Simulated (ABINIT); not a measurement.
## Single-point calculation, with input and output: BaTiO₃

BaTiO₃ (R3m, 5 atoms in the cell), computed with Kohn-Sham DFT of a periodic cell, LDA, PseudoDojo NC SR LDA v0.4.1 standard, no spin polarisation (ABINIT 10.8.3).

The structure derives from an entry of the Crystallography Open Database.

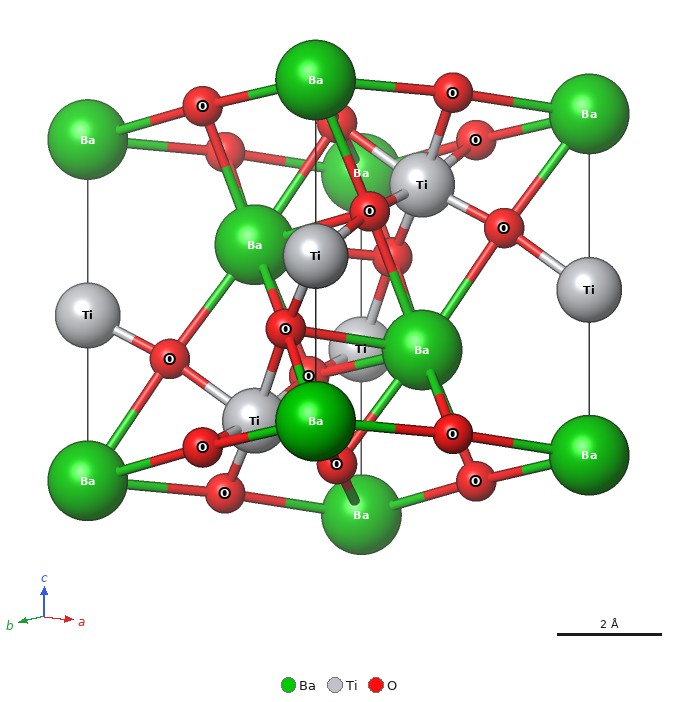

The structure as given in the input (ball-and-stick view of the cell 3 times as large as that of the calculation, set on its symmetry axes, seen at an oblique angle). An atom can appear more than once, as a periodic image.

## Input
```
# Pseudopotentials
pp_dirpath "./"
pseudos "Ba.upf, Ti.upf, O.upf"

# Structure
acell 7.5668413483 7.5668413483 7.5668413483
rprim
     0.7061002468     0.4076671676     0.5789904333
    -0.7061002468     0.4076671676     0.5789904333
     0.0000000000    -0.8153343352     0.5789904333
ntypat 3
znucl 56 22 8
natom 5
typat 1 2 3 3 3
xcart
     0.0000000000     0.0000000000     0.0000000000
     0.0000000000    -0.0000000001     6.3679706400
     2.6239220299    -1.5149220903     4.5331539189
    -2.6239220299    -1.5149220903     4.5331539189
     0.0000000000     3.0298441804     4.5331539189

# Plane-wave basis
ecut 35.0

# k points
kptopt 1
ngkpt 5 5 5
nshiftk 1
shiftk 0.0 0.0 0.0

# Exchange and correlation
ixc 7

# Bands and occupations
nband 24
occopt 3
tsmear 0.05 eV

# SCF cycle
nstep 100
tolvrs 1.0e-10

# Output
iomode 3
prtwf 0
prteig 0
prtebands 0
enunit 1
prtden 1
prtvha 1
prtvclmb 1
prtpot 1
prtelf 1
```

Hardware: 4 threads of Intel Xeon (Granite Rapids), 64 GiB of memory available, shared host.

Run as:
```bash
mpirun --bind-to none -np 4 abinit run.abi > log 2>&1
```

## Log
```
.Version 10.8.3 of ABINIT
 Symmetries : space group R3 m (#160); Bravais hR (rhombohedral)
================================================================================
 Values of the parameters that define the memory need of the present run
     intxc =       0    ionmov =       0      iscf =       7    lmnmax =       6
     lnmax =       6     mgfft =      45  mpssoang =       3    mqgrid =    3001
     natom =       5  nloc_mem =       1    nspden =       1   nspinor =       1
    nsppol =       1      nsym =       6    n1xccc =    2501    ntypat =       3
    occopt =       3   xclevel =       1
       mpw =        4305          nfft =       91125          nkpt =          19
================================================================================
================================================================================

--------------------------------------------------------------------------------
------------- Echo of variables that govern the present computation ------------
--------------------------------------------------------------------------------
 -outvars: echo values of preprocessed input variables --------
            acell      7.5668413483E+00  7.5668413483E+00  7.5668413483E+00 Bohr
              amu      1.37327000E+02  4.78800000E+01  1.59994000E+01
             ecut      3.50000000E+01 Hartree
           enunit           1
              ixc           7
         kptrlatt        5    0    0      0    5    0      0    0    5
          kptrlen      3.78342067E+01
            natom           5
            nband          24
            ngfft          45      45      45
             nkpt          19
            nstep         100
             nsym           6
           ntypat           3
           occopt           3
        prtebands           0
           prteig           0
           prtelf           1
           prtpot           1
         prtvclmb           1
           prtvha           1
            prtwf           0
            rprim      7.0610024680E-01  4.0766716760E-01  5.7899043330E-01
                      -7.0610024680E-01  4.0766716760E-01  5.7899043330E-01
                       0.0000000000E+00 -8.1533433520E-01  5.7899043330E-01
          spgroup         160
           tolvrs      1.00000000E-10
           tsmear      1.83746611E-03 Hartree
            typat      1  2  3  3  3
           xangst      0.0000000000E+00  0.0000000000E+00  0.0000000000E+00
                      -8.3737374527E-17  2.3702293641E-17  3.3697849401E+00
                       1.3885197404E+00 -8.0166224595E-01  2.3988417458E+00
                      -1.3885197404E+00 -8.0166224595E-01  2.3988417458E+00
                      -7.5798484221E-17  1.6033244919E+00  2.3988417458E+00
            xcart      0.0000000000E+00  0.0000000000E+00  0.0000000000E+00
                      -1.5824070436E-16  4.4790843538E-17  6.3679706400E+00
                       2.6239220297E+00 -1.5149220903E+00  4.5331539189E+00
                      -2.6239220297E+00 -1.5149220903E+00  4.5331539189E+00
                      -1.4323837594E-16  3.0298441807E+00  4.5331539189E+00
             xred      0.0000000000E+00  0.0000000000E+00  0.0000000000E+00
                       4.8450000004E-01  4.8450000004E-01  4.8450000004E-01
                       5.0860000002E-01  1.7500000020E-02  5.0860000002E-01
                       1.7500000020E-02  5.0860000002E-01  5.0860000002E-01
                       5.0860000002E-01  5.0860000002E-01  1.7500000020E-02
            znucl       56.00000   22.00000    8.00000

================================================================================

 chkinp: Checking input parameters for consistency.

================================================================================
== DATASET  1 ==================================================================

--- !DatasetInfo
iteration_state: {dtset: 1, }
dimensions: {natom: 5, nkpt: 19, mband: 24, nsppol: 1, nspinor: 1, nspden: 1, mpw: 4305, }
cutoff_energies: {ecut:  35.0, pawecutdg:  -1.0, }
electrons: {nelect:   4.00000000E+01, charge:   0.00000000E+00, occopt:   3.00000000E+00, tsmear:   1.83746611E-03, }
meta: {optdriver: 0, ionmov: 0, optcell: 0, iscf: 7, paral_kgb: 0, }
...

 Exchange-correlation functional for the present dataset will be:
  LDA: Perdew-Wang 92 LSD fit to Ceperley-Alder data - ixc=7
  J.P.Perdew and Y.Wang, PRB 45, 13244 (1992)

 Real(R)+Recip(G) space primitive vectors, cartesian coordinates (Bohr,Bohr^-1):
 R(1)=  5.3429485  3.0847528  4.3811288  G(1)=  0.0935813  0.0540292  0.0760839
 R(2)= -5.3429485  3.0847528  4.3811288  G(2)= -0.0935813  0.0540292  0.0760839
 R(3)=  0.0000000 -6.1695056  4.3811288  G(3)=  0.0000000 -0.1080584  0.0760839
 Unit cell volume ucvol=  4.3325005E+02 bohr^3
 Angles (23,13,12)=  8.98370000E+01  8.98370000E+01  8.98370000E+01 degrees

 getcut: wavevector=  0.0000  0.0000  0.0000  ngfft=  45  45  45
         ecut(hartree)=     35.000   => boxcut(ratio)=   2.18345

--- Pseudopotential description ------------------------------------------------
- pspini: atom type   1  psp file is ./Ba.upf
12 -1012 2 -1 1912                            pspcod,pspxc,lmax,lloc,mmax
     nproj     2     2     2

- pspini: atom type   2  psp file is ./Ti.upf
12 -1012 2 -1 1568                            pspcod,pspxc,lmax,lloc,mmax
     nproj     2     2     2

- pspini: atom type   3  psp file is ./O.upf
12 -1012 2 -1 926                             pspcod,pspxc,lmax,lloc,mmax
     nproj     2     2     1

   2.38488445E+03                                ecore*ucvol(ha*bohr**3)
--------------------------------------------------------------------------------

================================================================================

--- !BeginCycle
iteration_state: {dtset: 1, }
solver: {iscf: 7, nstep: 100, nline: 4, wfoptalg: 0, }
tolerances: {tolvrs: 1.00E-10, }
...

     iter   Etot(hartree)      deltaE(h)  residm     vres2
 ETOT  1  -136.79643337606    -1.368E+02 1.527E-01 1.751E+03
 ETOT  2  -129.77173468127     7.025E+00 2.372E-01 2.671E+04
 ETOT  3  -137.32031657089    -7.549E+00 3.365E-02 4.062E+02
 ETOT  4  -137.33789467546    -1.758E-02 1.610E-02 2.660E+02
 ETOT  5  -137.38158376746    -4.369E-02 6.981E-03 6.604E+01
 ETOT  6  -137.39325341825    -1.167E-02 5.300E-03 1.077E+01
 ETOT  7  -137.39561151774    -2.358E-03 7.149E-03 1.051E-02
 ETOT  8  -137.39559750821     1.401E-05 8.299E-03 1.217E-01
 ETOT  9  -137.39562021041    -2.270E-05 3.951E-03 2.568E-03
 ETOT 10  -137.39562097322    -7.628E-07 2.641E-03 8.242E-06
 ETOT 11  -137.39562097959    -6.370E-09 1.356E-03 3.083E-06
 ETOT 12  -137.39562098102    -1.429E-09 1.437E-03 4.880E-07
 ETOT 13  -137.39562098118    -1.563E-10 1.039E-03 3.827E-10
 ETOT 14  -137.39562098118    -3.666E-12 5.606E-04 2.797E-09
 ETOT 15  -137.39562098118    -1.222E-12 8.672E-04 3.213E-10
 ETOT 16  -137.39562098118    -1.990E-13 1.818E-04 5.422E-11

 At SCF step   16       vres2   =  5.42E-11 < tolvrs=  1.00E-10 =>converged.

 Compute ELF
--------------------------------------------------------------------------------

 Compute kinetic energy density

 Compute gradient of the electron density
 Electron Localization Function (ELF) [min:0;max:1]
)     Maximum=    8.9237E-01  at reduced coord.    0.0444    0.8000    0.0444
)     Minimum=    6.7573E-06  at reduced coord.    0.0000    0.0000    0.0000
   Integrated=    1.5543E+02

--------------------------------------------------------------------------------
 End of ELF section

 Cartesian components of stress tensor (hartree/bohr^3)
  sigma(1 1)=  2.42708523E-04  sigma(3 2)=  0.00000000E+00
  sigma(2 2)=  2.42708520E-04  sigma(3 1)=  0.00000000E+00
  sigma(3 3)=  2.44002500E-04  sigma(2 1)=  0.00000000E+00

--- !ResultsGS
iteration_state: {dtset: 1, }
comment   : Summary of ground state results
lattice_vectors:
- [  5.3429485,   3.0847528,   4.3811288, ]
- [ -5.3429485,   3.0847528,   4.3811288, ]
- [  0.0000000,  -6.1695056,   4.3811288, ]
lattice_lengths: [   7.56684,    7.56684,    7.56684, ]
lattice_angles: [ 89.837,  89.837,  89.837, ] # degrees, (23, 13, 12)
lattice_volume:   4.3325005E+02
convergence: {deltae: -1.990E-13, res2:  5.422E-11, residm:  1.818E-04, diffor: null, }
etotal    :  -1.37395621E+02
entropy   :   0.00000000E+00
fermie    :   2.70461088E-01
cartesian_stress_tensor: # hartree/bohr^3
- [  2.42708523E-04,   0.00000000E+00,   0.00000000E+00, ]
- [  0.00000000E+00,   2.42708520E-04,   0.00000000E+00, ]
- [  0.00000000E+00,   0.00000000E+00,   2.44002500E-04, ]
pressure_GPa:  -7.1534E+00
xred      :
- [  0.0000E+00,   0.0000E+00,   0.0000E+00, Ba]
- [  4.8450E-01,   4.8450E-01,   4.8450E-01, Ti]
- [  5.0860E-01,   1.7500E-02,   5.0860E-01,  O]
- [  1.7500E-02,   5.0860E-01,   5.0860E-01,  O]
- [  5.0860E-01,   5.0860E-01,   1.7500E-02,  O]
cartesian_forces: # hartree/bohr
- [ -2.05675357E-19,  -2.25721521E-19,  -3.06786741E-03, ]
- [  7.08649673E-20,   6.54663115E-20,  -1.80309752E-04, ]
- [ -2.66865692E-04,   1.54074979E-04,   1.08272572E-03, ]
- [  2.66865692E-04,   1.54074979E-04,   1.08272572E-03, ]
- [  8.19758672E-20,  -3.08149959E-04,   1.08272572E-03, ]
force_length_stats: {min:   1.80309752E-04, max:   3.06786741E-03, mean:   1.32506900E-03, }
...

 Integrated electronic density in atomic spheres:
 ------------------------------------------------
 Atom  Sphere_radius  Integrated_density
    1        2.00000          5.27721149
    2        2.00000          9.46050329
    3        2.00000          6.19691689
    4        2.00000          6.19691689
    5        2.00000          6.19691689
================================================================================

 ----iterations are completed or convergence reached----

 Mean square residual over all n,k,spin=   11.787E-07; max=  18.177E-05
 reduced coordinates (array xred) for    5 atoms
       0.000000000000      0.000000000000      0.000000000000
       0.484500000036      0.484500000036      0.484500000036
       0.508600000021      0.017500000020      0.508600000021
       0.017500000020      0.508600000021      0.508600000021
       0.508600000021      0.508600000021      0.017500000020
 rms dE/dt=  7.1303E-03; max dE/dt=  1.3443E-02; dE/dt below (all hartree)
    1       0.013443004221      0.013443004221      0.013443004221
    2       0.000792242326      0.000792242326      0.000792242326
    3      -0.003790712266     -0.006642411589     -0.003790712266
    4      -0.006642411589     -0.003790712266     -0.003790712266
    5      -0.003790712266     -0.003790712266     -0.006642411589

 cartesian coordinates (angstrom) at end:
    1      0.00000000000000     0.00000000000000     0.00000000000000
    2     -0.00000000000000     0.00000000000000     3.36978494010129
    3      1.38851974037913    -0.80166224595214     2.39884174577010
    4     -1.38851974037913    -0.80166224595214     2.39884174577010
    5     -0.00000000000000     1.60332449190428     2.39884174577010

 cartesian forces (hartree/bohr) at end:
    1     -0.00000000000000    -0.00000000000000    -0.00306786741498
    2      0.00000000000000     0.00000000000000    -0.00018030975246
    3     -0.00026686569226     0.00015407497925     0.00108272572248
    4      0.00026686569226     0.00015407497925     0.00108272572248
    5      0.00000000000000    -0.00030814995850     0.00108272572248
 frms,max,avg= 9.3971897E-04 3.0678674E-03   0.000E+00  0.000E+00 -5.209E-07 h/b

 cartesian forces (eV/Angstrom) at end:
    1     -0.00000000000000    -0.00000000000000    -0.15775608532863
    2      0.00000000000000     0.00000000000000    -0.00927190026386
    3     -0.01372278564385     0.00792285398482     0.05567599519750
    4      0.01372278564385     0.00792285398482     0.05567599519750
    5      0.00000000000000    -0.01584570796965     0.05567599519750
 frms,max,avg= 4.8322293E-02 1.5775609E-01   0.000E+00  0.000E+00 -2.679E-05 e/A
 length scales=  7.566841348300  7.566841348300  7.566841348300 bohr
              =  4.004199997322  4.004199997322  4.004199997322 angstroms
 Fermi (or HOMO) energy (eV) =   7.35962   Average Vxc (eV)= -11.92916
 Eigenvalues (   eV  ) for nkpt=  19  k points:
 kpt#   1, nband= 24, wtk=  0.00800, kpt=  0.0000  0.0000  0.0000 (reduced coord)
 -49.40992  -26.01245  -26.01245  -26.00273  -18.48837  -10.26066   -9.55327   -9.55327
  -3.62111   -3.62111   -3.61819    3.98886    3.99100    3.99100    4.87193    4.87193
   5.11358    5.67639    5.81990    5.81990    8.55160    8.55160    8.69883   10.87778
 prteigrs : prtvol=0 or 1, do not print more k-points.

--- !EnergyTerms
iteration_state     : {dtset: 1, }
comment             : Components of total free energy in Hartree
kinetic             :  6.26654305422171E+01
hartree             :  2.99807783443835E+01
xc                  : -2.77476460108062E+01
Ewald energy        : -1.03236698732292E+02
psp_core            :  5.50463743648169E+00
local_psp           : -1.00745335265162E+02
non_local_psp       : -3.81678729600686E+00
internal            : -1.37395620981185E+02
'-kT*entropy'       : -2.29013269536355E-13
total_energy        : -1.37395620981185E+02
total_energy_eV     : -3.73872531102543E+03
band_energy         : -1.09204143319886E+01
...

 Cartesian components of stress tensor (hartree/bohr^3)
  sigma(1 1)=  2.42708523E-04  sigma(3 2)=  0.00000000E+00
  sigma(2 2)=  2.42708520E-04  sigma(3 1)=  0.00000000E+00
  sigma(3 3)=  2.44002500E-04  sigma(2 1)=  0.00000000E+00

-Cartesian components of stress tensor (GPa)         [Pressure= -7.1534E+00 GPa]
- sigma(1 1)=  7.14073127E+00  sigma(3 2)=  0.00000000E+00
- sigma(2 2)=  7.14073120E+00  sigma(3 1)=  0.00000000E+00
- sigma(3 3)=  7.17880139E+00  sigma(2 1)=  0.00000000E+00

== END DATASET(S) ==============================================================
================================================================================

 -outvars: echo values of variables after computation  --------
            acell      7.5668413483E+00  7.5668413483E+00  7.5668413483E+00 Bohr
           etotal     -1.3739562098E+02
            fcart     -2.0567535676E-19 -2.2572152050E-19 -3.0678674150E-03
                       7.0864967294E-20  6.5466311531E-20 -1.8030975246E-04
                      -2.6686569226E-04  1.5407497925E-04  1.0827257225E-03
                       2.6686569226E-04  1.5407497925E-04  1.0827257225E-03
                       8.1975867234E-20 -3.0814995850E-04  1.0827257225E-03
            rprim      7.0610024680E-01  4.0766716760E-01  5.7899043330E-01
                      -7.0610024680E-01  4.0766716760E-01  5.7899043330E-01
                       0.0000000000E+00 -8.1533433520E-01  5.7899043330E-01
           strten      2.4270852255E-04  2.4270852032E-04  2.4400249963E-04
                       0.0000000000E+00  0.0000000000E+00  0.0000000000E+00
           xangst      0.0000000000E+00  0.0000000000E+00  0.0000000000E+00
                      -8.3737374527E-17  2.3702293641E-17  3.3697849401E+00
                       1.3885197404E+00 -8.0166224595E-01  2.3988417458E+00
                      -1.3885197404E+00 -8.0166224595E-01  2.3988417458E+00
                      -7.5798484221E-17  1.6033244919E+00  2.3988417458E+00
             xred      0.0000000000E+00  0.0000000000E+00  0.0000000000E+00
                       4.8450000004E-01  4.8450000004E-01  4.8450000004E-01
                       5.0860000002E-01  1.7500000020E-02  5.0860000002E-01
                       1.7500000020E-02  5.0860000002E-01  5.0860000002E-01
                       5.0860000002E-01  5.0860000002E-01  1.7500000020E-02
 Calculation completed.
```

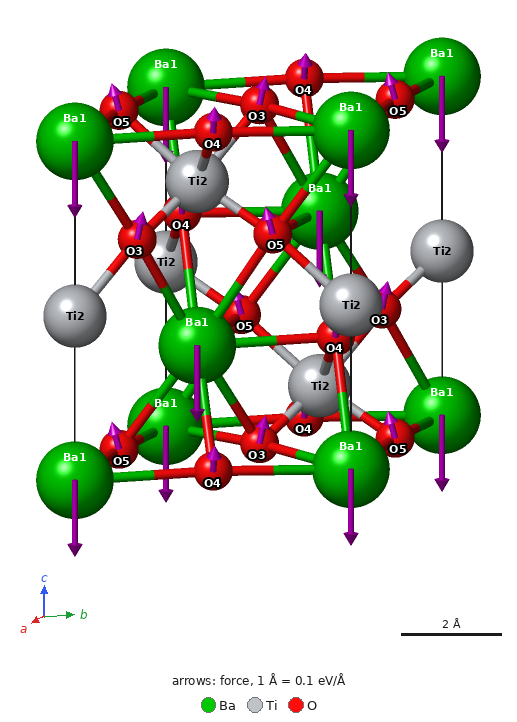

Forces on the atoms as pink arrows (ball-and-stick view of the cell 3 times as large as that of the calculation, set on its symmetry axes, seen slightly off an axis; atoms are numbered from 1 in the order of the input); the smallest are left out. The largest act on Ba1 (0.16 eV/Å); all 3 O atoms (0.06 eV/Å). The geometry is not a stationary point of this energy.

## Key numbers

- outcome: converged
- space group (tolerance 0.01 Å): R3m (160)
- electrons treated: 40
- free energy: −3738.7253 eV
- gap on the k-point mesh: 2.46 eV
- pressure: −7.15 GPa
- largest force (length of the vector): 0.158 eV/Å
- wall time: 27 s (CPU time 1.8 min)
- peak memory: 0.28 GiB

## Remarks

Points of doubt noted for this run: cutoff too low for stress; dojo041 ba apart from other sets. The cell is under a tension of 7.2 GPa at this level, so it is not at its equilibrium volume.
